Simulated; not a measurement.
# VSe2 (P-3m1): Migdal–Eliashberg transition temperature, part 2 of 2

Aim: the phonon-mediated transition temperature of VSe2 (P-3m1) at ambient pressure, over a range of μ*. The cell shown first is a relaxed one, from steps not shown here.

DFT PBEsol, scalar-relativistic, plane waves, PAW.

So far, log mean phonon energy ħω_log (meV): step 2 (electron–phonon run: q 3×3×1, k 9×9×4, scattering 12×12×8) 8.98.

## 3. Coupling and resistivity: q 3×3×2, k 9×9×4, scattering 18×18×8

The next rung changes the q mesh, which sets the reach of the force constants and couplings; the scattering mesh, which samples the Fermi surface.

input.yaml reads:

```yaml
crystal:
  lattice:
    - [3.2743719108, 0.0, 0.0]
    - [-1.6371859554, 2.8356892562, 0.0]
    - [0.0, 0.0, 6.1500893874]
  atoms:
    - { symbol: V, position: [0.0, 0.0, 0.0] }
    - { symbol: Se, position: [0.3333333333, 0.6666666667, 0.2553785489] }
    - { symbol: Se, position: [0.6666666667, 0.3333333333, 0.7446214511] }
kpoints:
  mp_grid: { grid: [9, 9, 4] }
hamiltonian:
  xc: pbesol
scf:
  occupations: { method: methfessel_paxton, width: 0.2 }
output:
  eigenvalues: true
phonons:
  method: dfpt
  qmesh: [3, 3, 2]
  temperatures: { t_max: 1000, t_step: 50 }
  qpath:
    path:
      - [[0.0, 0.0, 0.0], [0.5, 0.0, 0.0], [0.33333333, 0.33333333, 0.0], [0.0, 0.0, 0.0], [0.0, 0.0, 0.5], [0.5, 0.0, 0.5], [0.33333333, 0.33333333, 0.5], [0.0, 0.0, 0.5]]
      - [[0.5, 0.0, 0.5], [0.5, 0.0, 0.0]]
      - [[0.33333333, 0.33333333, 0.5], [0.33333333, 0.33333333, 0.0]]
    npoints: 10
  electrical_resistivity:
    mesh: [18, 18, 8]
    temperatures: [20.0, 50.0, 80.0, 100.0, 150.0, 200.0, 273.0, 300.0, 400.0, 500.0, 600.0, 800.0]
  superconductivity: { mesh: [18, 18, 8] }
```

Started as:

```console
$ dft run input.yaml --threads 8 --pin off --max-ram 16384MiB --backend cpu --events-out ev --progress --plain --runs-dir out
```

Numbers of over 12 decimals in the logs are rounded to 6 here.

Log:

```text
[...]
Crystal: 3 atoms, lattice volume = 57.104 Å³
Basis set: ecut = 420 eV, 1149 PW (Γ), exchange–correlation on 48×48×90 points (8 copies of the dense FFT grid, shifted against one another)
Bands: 27, of which v1, the nominal top of the filled ones, is band 23 counted from 1 (22 counted from 0)
Symmetry: 12 space group operations
k-points: 43 of 324
[...]
SCF iter   1: F=—  HF=-13735.883284 eV  |F-HF|=—  |Δ(HF+E_count)|=         —  Δρ=6.71e-3  dr2=2.63e-2  ethr=1.77e-3  ⟨swp⟩=4.5  Hψ=4024  notcnv=0
[...]
SCF iter  10: F=-13735.879794 eV  HF=-13735.879794 eV  |F-HF|=3.64e-12  |Δ(HF+E_count)|=  1.82e-12  S|Δr|=    0.00e0  Δρ=4.39e-8  dr2=1.74e-12  ethr=1.00e-12  ⟨swp⟩=4.7  Hψ=4288  notcnv=0
SCF 1 converged in 10 iterations: F = -13735.879794 eV  dr2 = 1.74e-12
[...]
NSCF: frozen V_eff on 43 k-points
[...]
SCF iter   1: F=—  HF=-13735.883284 eV  |F-HF|=—  |Δ(HF+E_count)|=         —  Δρ=6.71e-3  dr2=2.63e-2  ethr=1.77e-3  ⟨swp⟩=4.5  Hψ=4024  notcnv=0
[...]
SCF iter  10: F=-13735.879794 eV  HF=-13735.879794 eV  |F-HF|=1.82e-12  |Δ(HF+E_count)|=  1.82e-12  S|Δr|=    0.00e0  Δρ=4.34e-8  dr2=1.76e-12  ethr=1.00e-12  ⟨swp⟩=2.0  Hψ=2257  notcnv=0
SCF 2 converged in 10 iterations: F = -13735.879794 eV  dr2 = 1.76e-12
[...]
SCF converged after 10 iterations
[...]
Free energy (F): -13735.879794 eV
[...]
Internal energy: -13735.875882 eV  (E = F + TS)
E sigma→0 (E₀):  -13735.878816 eV
Entropy (-TS):   -0.003912 eV (-1.304 meV/atom)
Fermi energy:    11.475853 eV
[...]
--- Band table (eV; the first three rows and the last of 43) ---
  k-point 0: bands = [... 19 lower, 10.9578, 11.1204, 11.4016, 11.4016, 12.5717, 12.5717, 14.8411, 14.8411]
  k-point 1: bands = [... 19 lower, 9.4090, 11.3979, 11.3979, 11.8208, 12.4759, 12.4759, 14.9776, 14.9776]
  k-point 2: bands = [... 19 lower, 9.2144, 11.3944, 11.3944, 11.9924, 12.3873, 12.3873, 15.1087, 15.1087]
  k-point 42: bands = [... 19 lower, 7.5811, 8.7965, 8.7965, 12.1255, 12.1255, 12.3649, 14.5313, 14.5313]
[...]
ASR residual: 1.412e-5 → 0.000e0 eV/Å²; symmetrization residual: 1.819e-7 eV/Å²
  ASR residual per site (eV/Å²): 1.41e-5 7.44e-6 7.44e-6
  Γ frequencies (cm⁻¹): 0.00 0.00 0.00 147.75 147.75 218.74 227.02 227.02 366.50
--- Phonons (arbitrary-q DFPT): 6 irreducible q on the 3×3×2 mesh ---
[...]
interpolated dispersion: 93 rows × 9 modes
[...]
--- Electrical resistivity: potentials and phonons of a 3×3×2 supercell ---
[...]
at the Fermi level of each mesh (of a tensor a third of its trace):
[...]
18×18×8                     1.1913              3.5273    1.0761    1.5043          11.571
          9×9×4                     1.1506              3.4530    1.0784    1.5379          11.342
  resistivity on the deck's mesh, µΩ·cm:
[...]
20.00     8.3015e-1              no     5.4701e-1     5.4701e-1      1.3964e0        1.6073e0         8.1644e-1
     50.00      1.1131e1              no      9.0399e0      9.0399e0      1.5313e1        1.5153e1          9.6154e0
     80.00      2.5819e1              no      2.1010e1      2.1010e1      3.5437e1        3.2357e1          2.2238e1
    100.00      3.6349e1              no      2.9365e1      2.9365e1      5.0317e1        4.4309e1          3.1322e1
    150.00      6.3106e1              no      5.0125e1      5.0125e1      8.9067e1        7.4292e1          5.4384e1
    200.00      8.9584e1              no      7.0330e1      7.0330e1      1.2809e2        1.0401e2          7.7216e1
    273.00      1.2782e2              no      9.9088e1      9.9088e1      1.8527e2        1.4718e2          1.1027e2
    300.00      1.4192e2              no      1.0956e2      1.0956e2      2.0664e2        1.6317e2          1.2248e2
    400.00      1.9429e2              no      1.4768e2      1.4768e2      2.8751e2        2.2268e2          1.6799e2
    500.00      2.4721e2              no      1.8495e2      1.8495e2      3.7173e2        2.8293e2          2.1410e2
    600.00      3.0086e2              no      2.2152e2      2.2152e2      4.5953e2        3.4407e2          2.6098e2
    800.00      4.1054e2              no      2.9314e2      2.9314e2      6.4535e2        4.6924e2          3.5704e2
[...]
not converged in the mesh (λ_tr; the resistivity at 20 K by 17.77 %; the resistivity at 50 K by 13.05 %; the resistivity at 80 K by 14.33 %; the resistivity at 100 K by 13.97 %; the resistivity at 150 K by 12.22 %; the resistivity at 200 K by 10.77 %; the resistivity at 273 K by 10.57 %; the resistivity at 300 K by 10.92 %; the resistivity at 400 K by 12.15 %; the resistivity at 500 K by 13.06 %; the resistivity at [...]
  vibrations of 18 cells: unjudged by the run; compare a larger repeat
[...]
--- Superconductivity: potentials and phonons of a 3×3×2 supercell ---
           mesh         λ    ħω_log (meV)  μ* declared at (meV)
        18×18×8    1.0761          11.571               15.889
          9×9×4    1.0784          11.342               15.566
  λ by the species' shares of the modes' patterns: V 0.4552, Se 0.6209
[...]
0.08     11.327        12.358        11.688        11.741        12.657        12.620         12.632
      0.10     10.415        11.269        10.495        10.537        11.533        11.499         11.507
      0.12      9.515        10.223         9.367         9.402        10.474        10.445         10.450
      0.13      9.071         9.715         8.827         8.860         9.968         9.943          9.945
      0.14      8.631         9.217         8.304         8.336         9.478         9.457          9.457
      0.16      7.766         8.250         7.307         7.339         8.545         8.534          8.530
      0.20      6.112         6.437         5.518         5.556         6.866         6.877          6.864
[...]
converged in the mesh: between neighbouring meshes, the two finest first, λ moves by 0.22 % and the anisotropic transition temperature over the full bandwidth at μ* = 0.13 by 1.44 %; converged means that the two finest part by at most 2.00 % and 5.00 %
  vibrations of 18 cells: unjudged by the run; compare a larger repeat
[...]
```

The job ended after 3.8 min (8 threads of Arm Neoverse V2, shared host; peak memory 3.3 GiB; 29 min of CPU time).

Numbers from this step:

```
zero point energy                                 : 0.09491 eV/cell
highest frequency, solved or plainly interpolated : 366.5 cm⁻¹
resistivity at 300 K                              : 141.9 μΩ cm, mean of the axes
coupling constant λ                               : 1.076
density of states at the Fermi level              : 1.191 states/eV a spin and cell
log mean phonon energy ħω_log                     : 11.57 meV
transport coupling constant λ_tr                  : 1.717, 1.717, 1.08 (xx, yy, zz)
Drude plasma energy                               : 3.986, 3.986, 2.354 eV (xx, yy, zz)
resistivity times mean free path                  : 11.29, 11.29, 26.54 × 10⁻¹⁶ Ω m² (xx, yy, zz)
second-moment phonon energy ħω₂                   : 15.89 meV
```

Transition temperatures:

```
  μ*  McMillan Tc (K)  Allen–Dynes Tc (K)  isotropic Fermi-surface Tc (K)  isotropic full bandwidth Tc (K)  anisotropic Fermi-surface Tc (K)  anisotropic full bandwidth Tc (K)  anisotropic narrow window Tc (K)
0.08             11.3                12.4                            11.7                             11.7                              12.7                               12.6                              12.6
 0.1             10.4                11.3                            10.5                             10.5                              11.5                               11.5                              11.5
0.12             9.51                10.2                            9.37                              9.4                              10.5                               10.4                              10.4
0.13             9.07                9.72                            8.83                             8.86                              9.97                               9.94                              9.95
0.14             8.63                9.22                             8.3                             8.34                              9.48                               9.46                              9.46
0.16             7.77                8.25                            7.31                             7.34                              8.54                               8.53                              8.53
 0.2             6.11                6.44                            5.52                             5.56                              6.87                               6.88                              6.86
```

The Eliashberg function α²F has structure finer than the step of the table below, so its rows give means over 2 meV, whole bins alone (the curve runs from 0.178 to 45.3 meV). Peaks (meV: height): α²F 9.1: 0.839, 14.0: 0.356, 19.3: 0.340, 21.5: 0.488, 22.9: 0.500, 23.6: 0.427, 29.6: 0.613; α²F tr 9.1: 1.31, 21.5: 0.639, 22.9: 0.948, 23.6: 0.683, 30.0: 0.930, 36.7: 0.250.

Eliashberg function α²F against phonon energy; means over each step:

```
phonon energy (meV)      α²F   α²F tr
                  2  0.00356  0.00278
                  4   0.0314   0.0348
                  6    0.173    0.268
                  8    0.523    0.854
                 10    0.532    0.779
                 12    0.249    0.285
                 14    0.249    0.254
                 16   0.0465   0.0492
                 18   0.0447   0.0463
                 20    0.247    0.284
                 22    0.337    0.468
                 24    0.314    0.479
                 26    0.114    0.138
                 28   0.0809   0.0777
                 30    0.317    0.445
                 32   0.0171   0.0153
                 34   0.0475   0.0496
                 36    0.127    0.148
                 38   0.0955    0.111
                 40   0.0434   0.0562
                 42   0.0344   0.0494
                 44   0.0279   0.0410
```

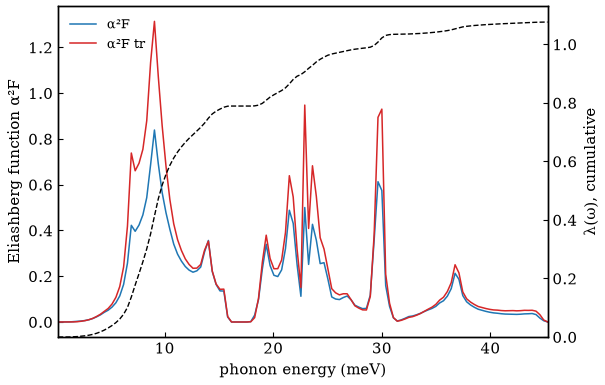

Eliashberg function α²F, plotted against phonon energy. The dashed line is the running λ.

The Eliashberg function α²F has structure finer than the step of the table below, so its rows give means over 2.5 meV, whole bins alone (the curve runs from 0.178 to 45.3 meV). Peaks (meV: height): α²F 9.05: 0.839, 14.02: 0.356, 19.35: 0.340, 21.48: 0.488, 22.90: 0.500, 23.61: 0.427, 29.64: 0.613; V 9.05: 0.392, 14.02: 0.158, 19.35: 0.0901, 21.48: 0.0904, 23.61: 0.142, 29.64: 0.273, 36.74: 0.155; Se 9.05: 0.447, 14.02: 0.198, 19.35: 0.249, 21.48: 0.398, 22.90: 0.434, 23.61: 0.285, 29.64: 0.34.

Table of Eliashberg function α²F by phonon energy; means over each step:

```
phonon energy (meV)      α²F        V       Se
                2.5  0.00760  0.00243  0.00514
                5.0   0.0714   0.0315   0.0399
                7.5    0.430    0.201    0.229
               10.0    0.533    0.247    0.286
               12.5    0.247    0.108    0.139
               15.0    0.158   0.0662   0.0915
               17.5   0.0189  0.00114   0.0177
               20.0    0.249   0.0464    0.202
               22.5    0.344   0.0710    0.273
               25.0    0.202   0.0628    0.139
               27.5   0.0839   0.0312   0.0528
               30.0    0.269    0.120    0.148
               32.5   0.0223   0.0153  0.00693
               35.0   0.0756   0.0545   0.0211
               37.5    0.124   0.0911   0.0328
               40.0   0.0439   0.0328   0.0112
               42.5   0.0347   0.0258  0.00896
```

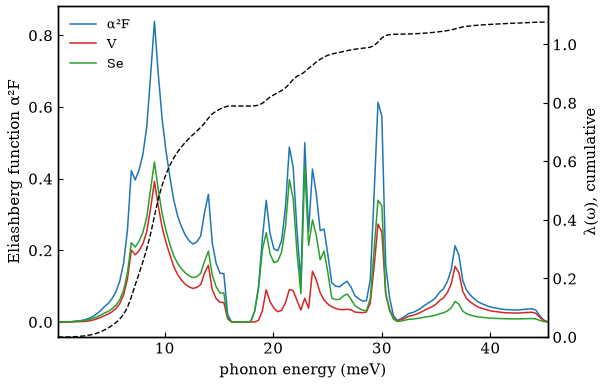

Eliashberg function α²F, plotted against phonon energy. The dashed line is the running λ.

Anisotropic full-bandwidth solution, weighted at the Fermi level. Gaps:

```
 mu*  T (K)  mean gap (meV)  5 % (meV)  95 % (meV)  mean Z
 0.1   2.87            1.83        1.3        2.38    2.03
 0.1   5.75            1.75       1.24        2.27    2.03
 0.1   8.62            1.42       1.01        1.85    2.04
 0.1   10.3           0.969      0.689        1.25    2.06
0.13   2.49            1.53       1.04        2.04    2.04
0.13   4.97            1.45      0.991        1.94    2.04
0.13   7.46            1.18      0.802        1.57    2.05
0.13   8.95           0.804      0.546        1.07    2.07
0.16   2.13            1.26      0.823        1.73    2.05
0.16   4.27             1.2      0.778        1.64    2.05
0.16    6.4           0.972      0.626        1.33    2.06
0.16   7.68           0.661      0.425       0.903    2.07
```

The dTc/da2F by phonon energy:

```
phonon energy (meV)  dTc/da2F (K/meV)
                2.5              2.38
                5.0              3.12
                7.5              3.07
               10.0              2.83
               12.5              2.58
               15.0              2.34
               17.5              2.12
               20.0              1.93
               22.5              1.77
               25.0              1.63
               27.5              1.50
               30.0              1.39
               32.5              1.29
               35.0              1.21
               37.5              1.13
               40.0              1.06
               42.5             0.991
               45.0             0.934
```

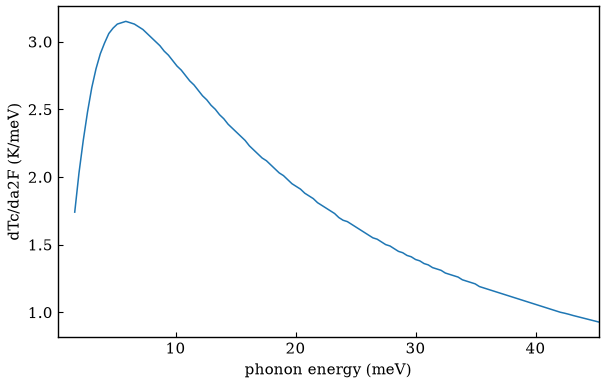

dTc/da2F against phonon energy.

The share of the Fermi-level states by lambda of a state:

```
lambda of a state  share of the Fermi-level states
            0.577                           1.0e-4
            0.638                           0.0561
            0.698                            0.251
            0.759                           0.0448
            0.819                           0.0468
            0.879                           0.0325
            0.940                           0.0143
            1.000                           0.0363
            1.060                            0.064
            1.120                            0.016
            1.180                           0.0414
            1.240                           0.0555
            1.300                           0.0572
            1.360                           0.0277
            1.420                           0.0373
            1.480                           0.0687
            1.540                            0.036
            1.600                           0.0341
            1.660                           0.0635
            1.720                           0.0156
            1.780                           0.0015
            1.850                                0
            1.910                                0
            1.970                                0
```

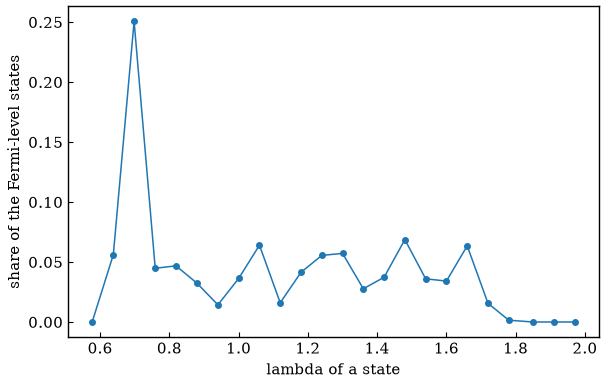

Share of the Fermi-level states, plotted against lambda of a state.

## 4. Results

| Property | Result |
| --- | --- |
| meshes | q 3×3×2, k 9×9×4, scattering 18×18×8 |
| coupling constant λ | 1.08 |
| log mean phonon energy ħω_log | 11.6 meV |
| Allen–Dynes Tc at μ* = 0.1 | 11.3 K |
| Allen–Dynes Tc at μ* = 0.13 | 9.72 K |
| anisotropic Eliashberg Tc at μ* = 0.1 | 11.5 K |
| anisotropic Eliashberg Tc at μ* = 0.13 | 9.94 K |

What this shows: In the last run (PBEsol, q 3×3×2, k 9×9×4, scattering 18×18×8), with λ = 1.1 and ħω_log = 11.6 meV, Tc at μ* = 0.13 is 9.1 K by McMillan's formula, 9.7 K by Allen and Dynes's and 9.9 K by the anisotropic Eliashberg equations. Raising μ* from 0.10 to 0.16 lowers the Allen–Dynes value from 11 to 8.2 K. The mean gap at a quarter of Tc gives 2Δ/k_B Tc = 3.57, against 3.53 in weak-coupling theory. The gap spreads from 1.0 to 2.0 meV over nine tenths of the Fermi surface. The run's transport test calls it not converged in the mesh; ρ(300 K) moves by 11 % in the component that moves most. In 1 of the runs shown, the last among them, the self-energy step met imaginary modes and the program fell back to plain Fourier phonons, a sign of a lattice near an instability that the q mesh may not hold. Over the runs, λ takes the values 1.34 and 1.08, in the order shown. μ* is a typed number, phonons are harmonic, and spin fluctuations are left out; at μ* = 0.13 McMillan's formula turns 1 % in λ into about 1.6 % in Tc.

[Logs are printed without paths, hosts, clocks, repeated set-up lines and the standing remarks that a program may print on its own settings, such as how far it seeks lower states.]

[Hosts, paths, dates, database ids (printed as entryN), source tags and the programs' standing remarks are cut or masked in the printed files.]
